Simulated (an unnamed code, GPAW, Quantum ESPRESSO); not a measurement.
# The valence band of HfO2 as photoemission sees it, part 6 of 8

Wanted: projected DOS of HfO2, weighted into photoemission and X-ray emission spectra, at several levels of theory.

unnamed code, Quantum ESPRESSO 7.5 and GPAW 26.7.0; DFT, PBEsol, plane-wave PAW, default files, scalar-relativistic (the session's first sound run).

So far. Step 4 (With LDA): At this level the gap is 4.56 eV on the path. Step 6 (Quantum ESPRESSO: self-consistent run): At this level the gap is 4.68 eV on the k-mesh of the self-consistent run, which can miss the band edges.

## 9. Quantum ESPRESSO: bands

Level of this step: DFT, PBEsol, plane waves, ultrasoft GBRV pseudopotentials, scalar-relativistic (Quantum ESPRESSO).

The bands are solved at chosen points on the fixed potential.

File bands.in:

```
&control
  calculation = 'bands'
  prefix = 'pes'
  outdir = './tmp'
  pseudo_dir = './pp'
  verbosity = 'high'
/
&system
  ibrav = 0
  nat = 6
  ntyp = 2
  ecutwfc = 40.0
  ecutrho = 200.0
  occupations = 'smearing'
  nbnd = 40
  smearing = 'fd'
  degauss = 0.00147
/
&electrons
  conv_thr = 3.6e-08
  mixing_beta = 0.5
  electron_maxstep = 120
  diago_full_acc = .true.
/
ATOMIC_SPECIES
Hf 178.4900 hf_pbesol_v1.uspp.F.UPF
O 15.9990 o_pbesol_v1.2.uspp.F.UPF
CELL_PARAMETERS angstrom
 3.558019330 0.000000000 0.000000000
 0.000000000 3.558019330 0.000000000
 0.000000000 0.000000000 5.171861210
ATOMIC_POSITIONS crystal
Hf 0.000000000 0.000000000 0.000000000
Hf 0.500000000 0.500000000 0.500000000
O 0.000000000 0.500000000 0.197207880
O 0.500000000 0.000000000 0.302792120
O 0.500000000 0.000000000 0.802792120
O 0.000000000 0.500000000 0.697207880
K_POINTS crystal
93
 0.00000000 0.00000000 0.00000000 1
 0.00000000 0.05000000 0.00000000 1
 0.00000000 0.10000000 0.00000000 1
 0.00000000 0.15000000 0.00000000 1
 0.00000000 0.20000000 0.00000000 1
 0.00000000 0.25000000 0.00000000 1
 ! [... 85 more points ...]
 0.50000000 0.50000000 0.45000000 1
 0.50000000 0.50000000 0.50000000 1
```

Run with:

```
OMP_NUM_THREADS=1 mpirun -n 4 pw.x -nk 4 -in bands.in > bands.out
```

What it wrote:

```text
[banner, memory and clock lines left out]
Program PWSCF v.7.5 starts

          URL

     Atomic positions and unit cell read from directory:
     ./tmp/pes.save/

     Message from routine setup:
     using ibrav=0 with symmetry is DISCOURAGED, use correct ibrav instead

     G-vector sticks info

     bravais-lattice index     =            0
     lattice parameter (alat)  =       6.7237  a.u.
     unit-cell volume          =     441.8350 (a.u.)^3
     number of atoms/cell      =            6
     number of atomic types    =            2
     number of electrons       =        48.00
     number of Kohn-Sham states=           40
     kinetic-energy cutoff     =      40.0000  Ry
     charge density cutoff     =     200.0000  Ry
     Exchange-correlation= SLA  PW   PSX  PSC
                           (   1   4  10   8   0   0   0)

     celldm(1)=   6.723682  celldm(2)=   0.000000  celldm(3)=   0.000000
     celldm(4)=   0.000000  celldm(5)=   0.000000  celldm(6)=   0.000000

     crystal axes: (cart. coord. in units of alat)
               a(1) = (   1.000000   0.000000   0.000000 )
               a(2) = (   0.000000   1.000000   0.000000 )
               a(3) = (   0.000000   0.000000   1.453579 )

     reciprocal axes: (cart. coord. in units 2 pi/alat)
               b(1) = (  1.000000  0.000000  0.000000 )
               b(2) = (  0.000000  1.000000  0.000000 )
               b(3) = (  0.000000  0.000000  0.687957 )

     PseudoPot. # 1 for Hf read from file:
     ./pp/hf_pbesol_v1.uspp.F.UPF
     Pseudo is Ultrasoft + core correction, Zval = 12.0
     Generated by new atomic code, or converted to UPF format
     Using radial grid of  921 points,  8 beta functions with:
                l(1) =   0
                l(2) =   0
                l(3) =   0
                l(4) =   1
                l(5) =   1
                l(6) =   2
                l(7) =   2
                l(8) =   3
     Q(r) pseudized with  6 coefficients,  rinner =    1.200   1.200   1.200
                                                       1.200   1.200   1.200
                                                       1.200

     PseudoPot. # 2 for O  read from file:
     ./pp/o_pbesol_v1.2.uspp.F.UPF
     Pseudo is Ultrasoft + core correction, Zval =  6.0
     Generated by new atomic code, or converted to UPF format
     Using radial grid of  737 points,  5 beta functions with:
                l(1) =   0
                l(2) =   0
                l(3) =   1
                l(4) =   1
                l(5) =   2
     Q(r) pseudized with  8 coefficients,  rinner =    0.900   0.900   0.900
                                                       0.900   0.900

     atomic species   valence    mass     pseudopotential
     Hf               12.00   178.49000     Hf( 1.00)
     O                 6.00    15.99900     O ( 1.00)

     16 Sym. Ops., with inversion, found ( 8 have fractional translation)

                                    s                        frac. trans.

      isym =  1     identity

 cryst.   s( 1) = (     1          0          0      )
                  (     0          1          0      )
                  (     0          0          1      )

 cart.    s( 1) = (  1.0000000  0.0000000  0.0000000 )
                  (  0.0000000  1.0000000  0.0000000 )
                  (  0.0000000  0.0000000  1.0000000 )

      isym =  2     180 deg rotation - cart. axis [0,0,1]

 cryst.   s( 2) = (    -1          0          0      )
                  (     0         -1          0      )
                  (     0          0          1      )

 cart.    s( 2) = ( -1.0000000  0.0000000  0.0000000 )
                  (  0.0000000 -1.0000000  0.0000000 )
                  (  0.0000000  0.0000000  1.0000000 )

      isym =  3     180 deg rotation - cart. axis [0,1,0]

 cryst.   s( 3) = (    -1          0          0      )    f =(  0.5000000 )
                  (     0          1          0      )       ( -0.5000000 )
                  (     0          0         -1      )       (  0.5000000 )

 cart.    s( 3) = ( -1.0000000  0.0000000  0.0000000 )    f =(  0.5000000 )
                  (  0.0000000  1.0000000  0.0000000 )       ( -0.5000000 )
                  (  0.0000000  0.0000000 -1.0000000 )       (  0.7267894 )

      isym =  4     180 deg rotation - cart. axis [1,0,0]

 cryst.   s( 4) = (     1          0          0      )    f =( -0.5000000 )
                  (     0         -1          0      )       (  0.5000000 )
                  (     0          0         -1      )       (  0.5000000 )

 cart.    s( 4) = (  1.0000000  0.0000000  0.0000000 )    f =( -0.5000000 )
                  (  0.0000000 -1.0000000  0.0000000 )       (  0.5000000 )
                  (  0.0000000  0.0000000 -1.0000000 )       (  0.7267894 )

      isym =  5     180 deg rotation - cart. axis [1,1,0]

 cryst.   s( 5) = (     0          1          0      )
                  (     1          0          0      )
                  (     0          0         -1      )

 cart.    s( 5) = (  0.0000000  1.0000000  0.0000000 )
                  (  1.0000000  0.0000000  0.0000000 )
                  (  0.0000000  0.0000000 -1.0000000 )

      isym =  6     180 deg rotation - cart. axis [1,-1,0]

 cryst.   s( 6) = (     0         -1          0      )
                  (    -1          0          0      )
                  (     0          0         -1      )

 cart.    s( 6) = (  0.0000000 -1.0000000  0.0000000 )
                  ( -1.0000000  0.0000000  0.0000000 )
                  (  0.0000000  0.0000000 -1.0000000 )

      isym =  7      90 deg rotation - cart. axis [0,0,-1]

 cryst.   s( 7) = (     0         -1          0      )    f =( -0.5000000 )
                  (     1          0          0      )       (  0.5000000 )
                  (     0          0          1      )       ( -0.5000000 )

 cart.    s( 7) = (  0.0000000  1.0000000  0.0000000 )    f =( -0.5000000 )
                  ( -1.0000000  0.0000000  0.0000000 )       (  0.5000000 )
                  (  0.0000000  0.0000000  1.0000000 )       ( -0.7267894 )

      isym =  8      90 deg rotation - cart. axis [0,0,1]

 cryst.   s( 8) = (     0          1          0      )    f =(  0.5000000 )
                  (    -1          0          0      )       ( -0.5000000 )
                  (     0          0          1      )       ( -0.5000000 )

 cart.    s( 8) = (  0.0000000 -1.0000000  0.0000000 )    f =(  0.5000000 )
                  (  1.0000000  0.0000000  0.0000000 )       ( -0.5000000 )
                  (  0.0000000  0.0000000  1.0000000 )       ( -0.7267894 )

      isym =  9     inversion

 cryst.   s( 9) = (    -1          0          0      )    f =(  0.5000000 )
[...]
k(    4) = (   0.0000000   0.1500000   0.0000000), wk =   0.0215054
        k(    5) = (   0.0000000   0.2000000   0.0000000), wk =   0.0215054
        k(    6) = (   0.0000000   0.2500000   0.0000000), wk =   0.0215054
        k(    7) = (   0.0000000   0.3000000   0.0000000), wk =   0.0215054
        k(    8) = (   0.0000000   0.3500000   0.0000000), wk =   0.0215054
        k(    9) = (   0.0000000   0.4000000   0.0000000), wk =   0.0215054
        k(   10) = (   0.0000000   0.4500000   0.0000000), wk =   0.0215054
        k(   11) = (   0.0000000   0.5000000   0.0000000), wk =   0.0215054
        k(   12) = (   0.0500000   0.5000000   0.0000000), wk =   0.0215054
        k(   13) = (   0.1000000   0.5000000   0.0000000), wk =   0.0215054
        k(   14) = (   0.1500000   0.5000000   0.0000000), wk =   0.0215054
        k(   15) = (   0.2000000   0.5000000   0.0000000), wk =   0.0215054
        k(   16) = (   0.2500000   0.5000000   0.0000000), wk =   0.0215054
[...]
cryst. coord.
[...]
k(   86) = (   0.5000000   0.5000000   0.1500000), wk =   0.0215054
        k(   87) = (   0.5000000   0.5000000   0.2000000), wk =   0.0215054
        k(   88) = (   0.5000000   0.5000000   0.2500000), wk =   0.0215054
        k(   89) = (   0.5000000   0.5000000   0.3000000), wk =   0.0215054
        k(   90) = (   0.5000000   0.5000000   0.3500000), wk =   0.0215054
        k(   91) = (   0.5000000   0.5000000   0.4000000), wk =   0.0215054
        k(   92) = (   0.5000000   0.5000000   0.4500000), wk =   0.0215054
        k(   93) = (   0.5000000   0.5000000   0.5000000), wk =   0.0215054

     Dense  grid:    21143 G-vectors     FFT dimensions: (  32,  32,  48)

     Smooth grid:    15111 G-vectors     FFT dimensions: (  30,  30,  40)

     Check: negative core charge=   -0.000020

     The potential is recalculated from file :
     ./tmp/pes.save/charge-density

     negative rho (up, down):  2.258E-01 0.000E+00
     Starting wfcs are   42 randomized atomic wfcs

     Band Structure Calculation
     Davidson diagonalization with overlap

     Computing kpt #:     1  of    24 on this pool

     Computing kpt #:     2  of    24 on this pool

     Computing kpt #:     3  of    24 on this pool

     Computing kpt #:     4  of    24 on this pool

     Computing kpt #:     5  of    24 on this pool

     Computing kpt #:     6  of    24 on this pool

     Computing kpt #:     7  of    24 on this pool

     Computing kpt #:     8  of    24 on this pool

     Computing kpt #:     9  of    24 on this pool

     Computing kpt #:    10  of    24 on this pool

     Computing kpt #:    11  of    24 on this pool

     Computing kpt #:    12  of    24 on this pool

     Computing kpt #:    13  of    24 on this pool

     Computing kpt #:    14  of    24 on this pool

     Computing kpt #:    15  of    24 on this pool

     Computing kpt #:    16  of    24 on this pool

     Computing kpt #:    17  of    24 on this pool

     Computing kpt #:    18  of    24 on this pool

     Computing kpt #:    19  of    24 on this pool

     Computing kpt #:    20  of    24 on this pool

     Computing kpt #:    21  of    24 on this pool

     Computing kpt #:    22  of    24 on this pool

     Computing kpt #:    23  of    24 on this pool

     Computing kpt #:    24  of    24 on this pool

     ethr =  7.50E-11,  avg # of iterations = 25.9

     End of band structure calculation

          k = 0.0000 0.0000 0.0000 (  1875 PWs)   bands (ev):

   -48.6142 -48.5967 -17.6839 -17.3073 -17.3073 -17.2348 -17.1910 -17.1910
    -6.4787  -4.8186  -4.4318  -3.8209   6.0842   6.6816   6.8859   6.8859
     8.8325   8.8325  10.1974  10.1974  10.7963  11.3781  11.4184  11.4184
    16.1797  16.2196  17.4606  17.7006  17.9420  19.1037  20.6438  20.6438
    22.4626  22.4626  22.9723  25.2061  25.2697  26.2108  26.9599  26.9599

          k = 0.0000 0.0500 0.0000 (  1883 PWs)   bands (ev):

   -48.6140 -48.5967 -17.6802 -17.3153 -17.3064 -17.2355 -17.1997 -17.1913
    -6.4541  -4.8110  -4.4340  -3.8319   6.0623   6.6932   6.9031   6.9751
     8.7927   8.8329  10.1734  10.1794  10.8003  11.3650  11.3844  11.3925
    16.2155  16.2695  17.4695  17.6990  17.9904  19.1171  20.5834  20.6455
    22.3888  22.4511  22.9264  25.2274  25.2564  26.2180  26.8979  26.9954

          k = 0.0000 0.1000 0.0000 (  1879 PWs)   bands (ev):

   -48.6132 -48.5966 -17.6691 -17.3375 -17.3033 -17.2385 -17.2251 -17.1921
    -6.3820  -4.7905  -4.4403  -3.8638   6.0323   6.7265   6.9545   7.2039
     8.6820   8.8347  10.1024  10.1231  10.8060  11.2150  11.3297  11.4009
    16.3125  16.4080  17.4605  17.6951  18.1579  19.1596  20.4237  20.6513
    22.1828  22.4156  22.7934  25.0869  25.3664  26.2575  26.7801  27.0847

          k = 0.0000 0.1500 0.0000 (  1877 PWs)   bands (ev):

   -48.6121 -48.5965 -17.6512 -17.3703 -17.2981 -17.2647 -17.2449 -17.1940
[...]
k = 0.0000 0.2000 0.0000 (  1885 PWs)   bands (ev):

[...]
k = 0.0000 0.2500 0.0000 (  1884 PWs)   bands (ev):

[...]
k = 0.0000 0.3000 0.0000 (  1892 PWs)   bands (ev):

[...]
k = 0.0000 0.3500 0.0000 (  1890 PWs)   bands (ev):

[...]
k = 0.0000 0.4000 0.0000 (  1886 PWs)   bands (ev):

[...]
k = 0.0000 0.4500 0.0000 (  1886 PWs)   bands (ev):

[...]
k = 0.0000 0.5000 0.0000 (  1882 PWs)   bands (ev):

[...]
k = 0.0500 0.5000 0.0000 (  1874 PWs)   bands (ev):

[...]
k = 0.1000 0.5000 0.0000 (  1882 PWs)   bands (ev):

[...]
k = 0.1500 0.5000 0.0000 (  1880 PWs)   bands (ev):

[...]
k = 0.2000 0.5000 0.0000 (  1888 PWs)   bands (ev):

[...]
k = 0.2500 0.5000 0.0000 (  1890 PWs)   bands (ev):

[...]
k = 0.4000 0.5000 0.3440 (  1884 PWs)   bands (ev):

[...]
k = 0.4500 0.5000 0.3440 (  1884 PWs)   bands (ev):

[...]
k = 0.5000 0.5000 0.3440 (  1896 PWs)   bands (ev):

[...]
k = 0.4500 0.4500 0.3440 (  1890 PWs)   bands (ev):

[...]
k = 0.4000 0.4000 0.3440 (  1878 PWs)   bands (ev):

[...]
k = 0.3500 0.3500 0.3440 (  1884 PWs)   bands (ev):

[...]
k = 0.3000 0.3000 0.3440 (  1896 PWs)   bands (ev):

   -48.5979 -48.5979 -17.5474 -17.5474 -17.4482 -17.4482 -17.2874 -17.2874
    -4.8461  -4.8461  -4.3926  -4.3926   7.1384   7.1384   7.6907   7.6907
     8.8748   8.8748   9.0702   9.0702  10.5711  10.5711  10.9192  10.9192
    17.0271  17.0271  17.6596  17.6596  19.3802  19.3802  19.9260  19.9260
    21.2958  21.2958  22.9641  22.9641  25.4865  25.4865  27.8604  27.8604

          k = 0.2500 0.2500 0.3440 (  1892 PWs)   bands (ev):

   -48.5997 -48.5997 -17.5373 -17.5373 -17.4026 -17.4026 -17.2703 -17.2703
    -5.0199  -5.0199  -4.3777  -4.3777   7.2048   7.2048   7.7146   7.7146
     8.8773   8.8773   9.1839   9.1839  10.2030  10.2030  11.0054  11.0054
[... further rows ...]
```

Numbers from this step:

```
gap on the path              : 4.681 eV
least direct gap on the path : 4.761 eV
valence top on path          : -1.00e-4 eV
```

The electronic bands at the labelled points (eV, zero at the valence-band maximum; v1 is the highest filled band, c1 the lowest empty one):

| point | v4 | v3 | v2 | v1 | c1 | c2 | c3 | c4 |
| --- | --- | --- | --- | --- | --- | --- | --- | --- |
| Γ | -0.70 | -0.12 | -0.08 | -0.08 | 4.68 | 4.72 | 5.96 | 6.20 |
| X | -1.45 | -1.45 | -0.13 | -0.13 | 5.11 | 5.11 | 6.16 | 6.16 |
| M | -0.80 | -0.80 | -0.55 | -0.55 | 5.75 | 5.75 | 6.15 | 6.15 |
| Γ | -0.70 | -0.12 | -0.08 | -0.08 | 4.68 | 4.72 | 5.96 | 6.20 |
| Z | -0.62 | -0.62 | 0.00 | 0.00 | 5.38 | 5.38 | 5.69 | 5.69 |
| R | -1.40 | -1.40 | -0.96 | -0.96 | 5.26 | 5.26 | 5.63 | 5.63 |
| A | -1.42 | -1.42 | -0.05 | -0.05 | 5.99 | 5.99 | 6.30 | 6.30 |
| Z | -0.62 | -0.62 | 0.00 | 0.00 | 5.38 | 5.38 | 5.69 | 5.69 |
| jump to X | -1.45 | -1.45 | -0.13 | -0.13 | 5.11 | 5.11 | 6.16 | 6.16 |
| R | -1.40 | -1.40 | -0.96 | -0.96 | 5.26 | 5.26 | 5.63 | 5.63 |
| jump to M | -0.80 | -0.80 | -0.55 | -0.55 | 5.75 | 5.75 | 6.15 | 6.15 |
| A | -1.42 | -1.42 | -0.05 | -0.05 | 5.99 | 5.99 | 6.30 | 6.30 |

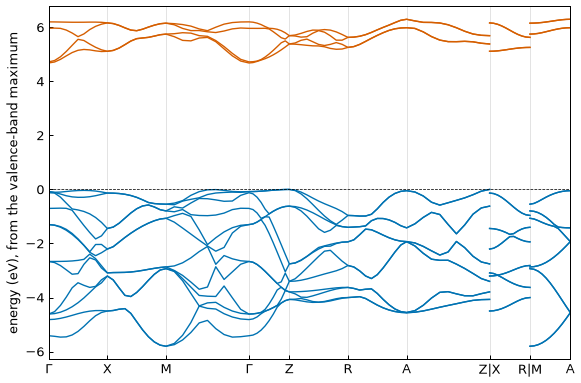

Electronic bands along the path; lines of filled and empty bands in two colours.

On this path the gap is indirect, 4.68 eV, with the valence top at Z and the conduction bottom at Γ. The least direct gap is 4.76 eV.

(Continued in part 7 of 8.)

[Logs are printed without paths, hosts, clocks, repeated set-up lines and the standing remarks that a program may print on its own settings, such as how far it seeks lower states.]

[Hosts, paths, dates, database ids (printed as entryN), source tags and the programs' standing remarks are cut or masked in the printed files.]

[Maps of the electrostatic potential energy from the unnamed code leave out the sawtooth potential of an applied field or a dipole correction, so their vacuum need not be flat; work functions include it.]

[Peak lists hold at most the 14 tallest peaks of each spectrum; further lines can be left out.]
